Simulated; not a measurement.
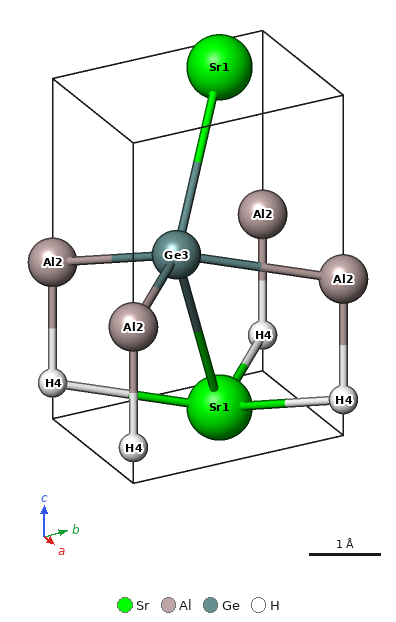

The structure (ball-and-stick view of the cell of the calculation, seen slightly off an axis; atoms are numbered from 1 in the order of the input).

**Single-point calculation of SrAlGeH**

- system: SrAlGeH (P3m1, 4 atoms in the cell)
- method: DFT, PBEsol, all-electron LAPW, scalar-relativistic; levels at fixed fractional wave vectors of a strained or displaced cell, no spin polarisation

The structure derives from a Materials Project entry. It belongs to a series of runs on one base structure; here: under -2 GPa. Figures and captions count atoms from 1; the log counts them from 0 in places.

The input:
```yaml
crystal:
  lattice:
    - [4.26859091488, 0.0, 0.0]
    - [-2.13429545744, 3.69670817065, 0.0]
    - [0.0, 0.0, 4.96283198077]
  atoms:
    - { symbol: Sr, position: [0.333333333333, 0.666666666667, 0.002480715596] }
    - { symbol: Al, position: [0.0, 0.0, 0.459750683012] }
    - { symbol: Ge, position: [0.666666666667, 0.333333333333, 0.561777609024] }
    - { symbol: H, position: [0.0, 0.0, 0.105188992368] }
kpoints:
  mp_grid: { grid: [6, 6, 4] }
scf:
  occupations: { method: fixed }
  convergence: { dr2_threshold: 1.0e-10 }
hamiltonian:
  xc: pbesol
  pseudopotentials: { kind: all_electron, lapw: { basis_error: 0.0005 } }
output:
  forces: true
  stress: true
  eigenstates:
    kpoints:
      - [0.0, 0.0, 0.0]
      - [0.549995617, -0.549995617, -0.182125893]
      - [0.0, 0.549995617, -0.182125893]
      - [0.549995617, 0.0, 0.182125893]
      - [-0.666666667, 0.333333333, 0.0]
      - [0.0, 0.0, 0.5]
      - [-0.5, 0.0, 0.0]
      - [-0.5, 0.5, 0.0]
      - [0.0, -0.5, 0.0]
      - [-0.5, 0.0, -0.5]
      - [-0.5, 0.5, 0.5]
      - [0.0, -0.5, 0.5]
  eigenvalues: true
```

Run on 1 thread of Intel Xeon @ 2.90GHz (Ice Lake), 64 GiB of memory available, shared host.

Launch command:
```bash
dft run input.yaml --threads 1 --pin off --max-ram 3072MiB --backend cpu --events-out ev --progress --plain --runs-dir out
```

Log:
```
LAPW: plane waves up to 9.109 Å⁻¹, error target 5.0e-4 eV per atom; small_component_spin mean_spin; H in spheres of 0.668 Å, 1 of its electrons in bands, Dirac shells []; Al in spheres of 1.092 Å, 11 of its electrons in bands, Dirac shells []; Ge in spheres of 1.264 Å, 22 of its electrons in bands, Dirac shells []; Sr in spheres of 1.264 Å, 28 of its electrons in bands, Dirac shells [] (how accurate: hamiltonian.pseudopotentials.lapw.basis_error, Limitations)
Engine: dft, x86_64-unknown-linux-gnu
Pseudopotentials: kind: all_electron
Pseudopotential: Sr, LAPW, valence charge 28, lapw/all_electron/scalar/gaussian/Sr, Koelling and Harmon's equation, gaussian nucleus
Pseudopotential: Al, LAPW, valence charge 11, lapw/all_electron/scalar/gaussian/Al, Koelling and Harmon's equation, gaussian nucleus
Pseudopotential: Ge, LAPW, valence charge 22, lapw/all_electron/scalar/gaussian/Ge, Koelling and Harmon's equation, gaussian nucleus
Pseudopotential: H, LAPW, valence charge 1, lapw/all_electron/scalar/gaussian/H, Koelling and Harmon's equation, gaussian nucleus
Functional definition: PBEsol
  exchange = pbesol_x
  correlation = pbesol_c
davidson cushion auto → on  (no smearing: the cushion is to keep the highest requested band from converging to the state above it; pin scf.eigensolver.cushion to override)
Crystal: 4 atoms, lattice volume = 78.312 Å³
Basis set: ecut = 316.15041487933775 eV, 1011 PW (Γ), exchange–correlation at level 2
Bands: 38, of which v1, the nominal top of the filled ones, is band 31 counted from 1 (30 counted from 0)
Symmetry: 6 space group operations
Space group: P3m1 (ITA 156), of the structure as read, at distance tolerance 4.3e-5 Å
k-points: 24 of 144 (time reversal used)
Non-local potential: Sr, projectors of the file, none
Non-local potential: Al, projectors of the file, none
Non-local potential: Ge, projectors of the file, none
Non-local potential: H, projectors of the file, none
Initial density: superposition of atomic densities (chi_scale 0.1, normalization cell, long waves kept (reshape's long-wave potential 0.00 eV rms))
Initial wavefunctions: plane waves of lowest kinetic energy (no species holds an atomic orbital)
Functional: x = pbesol(κ = 0.804, μ = 0.12345679012345678), c = pbesol(β = 0.046)
iter 1 solved again at ethr=2.11e-3 eV; its pass at ethr=1.00e-1 eV (dr2=1.31e0 eV) is discarded
SCF iter   1: F=—  HF=-150154.791495 eV  |F-HF|=—  |Δ(HF+E_count)|=         —  Δρ=3.55e-2  dr2=1.31e0  ethr=2.11e-3  ⟨swp⟩=2.0  Hψ=5690  notcnv=0
preconditioner: auto → Resta (q_TF=auto, 2.624 Å⁻¹)  ε∞=2.7  [insulator: Δε(μ)=1.156 eV  Ē_g=13.031 eV  n_scr=22 (ndim 8)  ℏωp=16.8 eV  f_vac=0.000  ε∞_Penn≈2.7]
SCF iter   2: F=—  HF=-150154.405084 eV  |F-HF|=—  |Δ(HF+E_count)|=   3.86e-1  Δρ=1.79e-2  dr2=3.58e-1  ethr=2.11e-3  ⟨swp⟩=3.0  Hψ=2715  notcnv=0
iter 3 solved again at ethr=8.16e-6 eV; its pass at ethr=5.77e-4 eV (dr2=5.06e-3 eV) is discarded
SCF iter   3: F=—  HF=-150154.308595 eV  |F-HF|=—  |Δ(HF+E_count)|=   9.65e-2  Δρ=2.59e-3  dr2=5.05e-3  ethr=8.16e-6  ⟨swp⟩=2.7  Hψ=4859  notcnv=0
SCF iter   4: F=—  HF=-150154.304345 eV  |F-HF|=—  |Δ(HF+E_count)|=         —  Δρ=1.45e-3  dr2=2.64e-3  ethr=8.15e-6  ⟨swp⟩=3.0  Hψ=2726  notcnv=0
the basis was enlarged: its passes take 200.6 KiB over the memory plan, 1 of 1 planned eigensolver slots
SCF iter   5: F=—  HF=-150154.302821 eV  |F-HF|=—  |Δ(HF+E_count)|=   1.52e-3  Δρ=6.12e-4  dr2=3.90e-4  ethr=4.26e-6  ⟨swp⟩=2.6  Hψ=2683  notcnv=0
SCF iter   6: F=—  HF=-150154.302637 eV  |F-HF|=—  |Δ(HF+E_count)|=   1.84e-4  Δρ=1.98e-4  dr2=3.96e-5  ethr=6.29e-7  ⟨swp⟩=2.2  Hψ=2669  notcnv=0
SCF iter   7: F=—  HF=-150154.302643 eV  |F-HF|=—  |Δ(HF+E_count)|=   5.99e-6  Δρ=4.24e-5  dr2=1.56e-6  ethr=6.38e-8  ⟨swp⟩=3.0  Hψ=2890  notcnv=0
SCF iter   8: F=—  HF=-150154.302644 eV  |F-HF|=—  |Δ(HF+E_count)|=   3.26e-7  Δρ=9.79e-6  dr2=9.36e-8  ethr=2.51e-9  ⟨swp⟩=3.0  Hψ=2875  notcnv=0
SCF iter   9: F=—  HF=-150154.302644 eV  |F-HF|=—  |Δ(HF+E_count)|=   1.72e-8  Δρ=2.21e-6  dr2=5.11e-9  ethr=1.51e-10  ⟨swp⟩=3.0  Hψ=2905  notcnv=0
SCF iter  10: F=—  HF=-150154.302644 eV  |F-HF|=—  |Δ(HF+E_count)|=  4.07e-10  Δρ=6.03e-7  dr2=3.79e-10  ethr=8.48e-12 (applied; sched 8.24e-12)  ⟨swp⟩=3.0  Hψ=2837  notcnv=0
SCF iter  11: F=-150154.302644 eV  HF=-150154.302644 eV  |F-HF|=8.73e-11  |Δ(HF+E_count)|=    0.00e0  Δρ=9.35e-8  dr2=1.41e-11  ethr=7.85e-12 (applied; sched 1.00e-12)  ⟨swp⟩=2.0  Hψ=2664  notcnv=0
SCF 1 converged in 11 iterations: F = -150154.302644 eV  dr2 = 1.41e-11
```

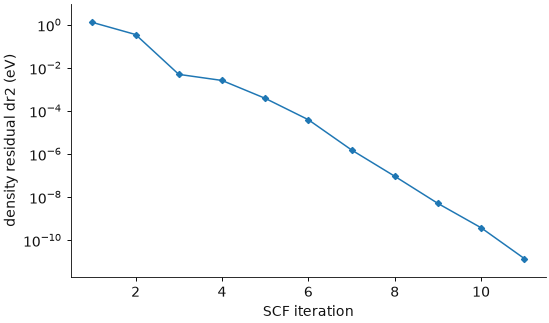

Convergence of the self-consistent field: density residual dr2 against the SCF iteration. The residual falls at every step.

```
NSCF: frozen V_eff on 12 k-points
SCF converged after 11 iterations
Free energy (F): -150154.302644 eV
Harris-Foulkes:  -150154.302644 eV  (|F-HF|=8.73e-11)
Internal energy: -150154.302644 eV  (E = F + TS)
E sigma→0 (E₀):  -150154.302644 eV
Fermi energy:    8.858835 eV
--- Per-component energies (eV) ---
  E_band       = -4848.732945
  E_kinetic    = 153911.081985
  E_xc         = -5442.205815
  E_electrostatic = -298623.178813  (all electrons and nuclei)
  E_smearing   = -0.000000  (= −TS)
  E_closure    = 0.000000  (closes the sum)
  E_atoms      = -150137.950966  (free atoms, spherical and without spin; not in F)
  Σ components = -150154.302644   (vs F -150154.302644, Δ=0.00e0)
  Basis errors (estimates in eV, not in F): energy 2.2e-4 per atom: plane waves 2.0e-4 (1.2e-4 summed), levels above the bands 0.0e0, relativity 3.5e-8, radial functions 2.1e-5, core shells 9.4e-11; eigenvalues (radial functions only) 3.8e-6; not estimated: angular momenta, meshes, grids; target (lapw.basis_error) 5.0e-4; muffin-tin radii H 0.668 Å, Al 1.092 Å, Ge 1.264 Å, Sr 1.264 Å
--- Forces (eV/Å), atoms counted from 1 ---
  atom   1  Sr    -0.00000000    -0.00000000    -0.00019085
  atom   2  Al     0.00000000    -0.00000000    -0.00314306
  atom   3  Ge     0.00000000     0.00000000     0.00003577
  atom   4  H      0.00000000     0.00000000     0.00329970
  max |Σ_I F_I| component: 1.55e-6 eV/Å
--- Stress (GPa, compression-positive) ---
       -2.002919       0.000000      -0.000000
        0.000000      -2.002919      -0.000000
       -0.000000      -0.000000      -1.984596
  P = ⅓ Tr σ = -1.9968 GPa (-19.968 kbar)
--- Band table (eV; the first three rows and the last of 24) ---
  k-point 0: bands = ["-318.4357", "-241.0416", "-241.0335", "-241.0335", "-153.4081", "-113.2386", "-113.2356", "-113.2356", "-113.2299", "-113.2299", "-100.7206", "-100.7206", "-100.7017", "-93.9426", "-55.6339", "-55.6136", "-55.6136", "-26.2176", "-14.7056", "-14.7056", "-14.6658", "-14.6658", "-14.6635", "-8.3479", "-8.1861", "-8.1861", "-0.9661", "4.2721", "7.4171", "8.2568", "8.2568", "10.1338", "11.9824", "11.9824", "13.2551", "13.2551", "13.3666", "13.4740"]
  k-point 1: bands = ["-318.4357", "-241.0416", "-241.0335", "-241.0335", "-153.4081", "-113.2386", "-113.2356", "-113.2356", "-113.2299", "-113.2299", "-100.7206", "-100.7206", "-100.7017", "-93.9426", "-55.6339", "-55.6136", "-55.6136", "-26.2172", "-14.7056", "-14.7056", "-14.6659", "-14.6659", "-14.6633", "-8.3792", "-8.1846", "-8.1846", "-0.7096", "3.5348", "8.1062", "8.4369", "8.4369", "10.3776", "11.1749", "11.1749", "12.3778", "12.3778", "12.6035", "14.6739"]
  k-point 2: bands = ["-318.4357", "-241.0416", "-241.0335", "-241.0335", "-153.4081", "-113.2386", "-113.2356", "-113.2356", "-113.2299", "-113.2299", "-100.7206", "-100.7206", "-100.7017", "-93.9426", "-55.6339", "-55.6136", "-55.6136", "-26.2168", "-14.7056", "-14.7056", "-14.6660", "-14.6660", "-14.6631", "-8.4099", "-8.1830", "-8.1830", "-0.3957", "2.8726", "8.6630", "8.6630", "8.8588", "10.2704", "10.7543", "10.7543", "11.6442", "11.6442", "12.3545", "15.4102"]
  k-point 23: bands = ["-318.4357", "-241.0416", "-241.0335", "-241.0335", "-153.4081", "-113.2386", "-113.2356", "-113.2356", "-113.2299", "-113.2299", "-100.7206", "-100.7206", "-100.7017", "-93.9426", "-55.6339", "-55.6136", "-55.6136", "-26.2038", "-14.7044", "-14.7035", "-14.6672", "-14.6664", "-14.6603", "-8.3463", "-8.3389", "-8.3143", "0.9854", "2.8486", "5.0359", "5.9407", "7.6279", "10.9866", "12.7338", "13.9016", "13.9352", "13.9960", "14.3830", "14.4474"]
```

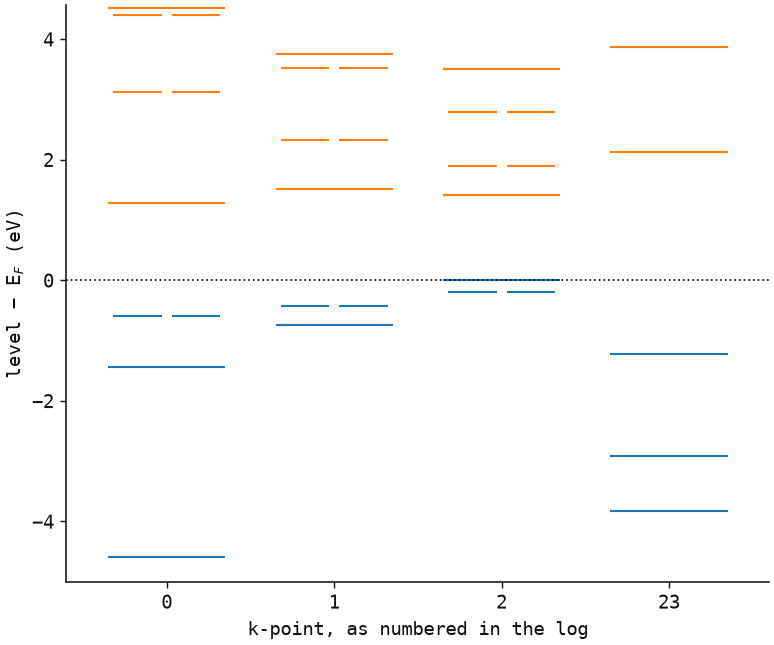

Kohn–Sham levels near the Fermi level (dotted) at the few k-points that the log prints; levels within 0.02 eV of each other stand side by side. Among these points the highest filled and lowest empty levels are 1.28 eV apart; the gap on the full mesh, 0.64 eV, has an edge at a point that isn't printed.

Results in brief:

| quantity | value |
| --- | --- |
| outcome | converged |
| space group (tolerance 0.01 Å) | P3m1 (156) |
| electrons in bands (core shells apart) | 62 |
| free energy | −150154.3026 eV |
| Fermi energy | 8.859 eV |
| gap on the k-point mesh | 0.64 eV |
| pressure | −2.00 GPa |
| largest force (length of the vector) | 0.003 eV/Å |
| wall time | 34 s |
| peak memory | 0.42 GiB |
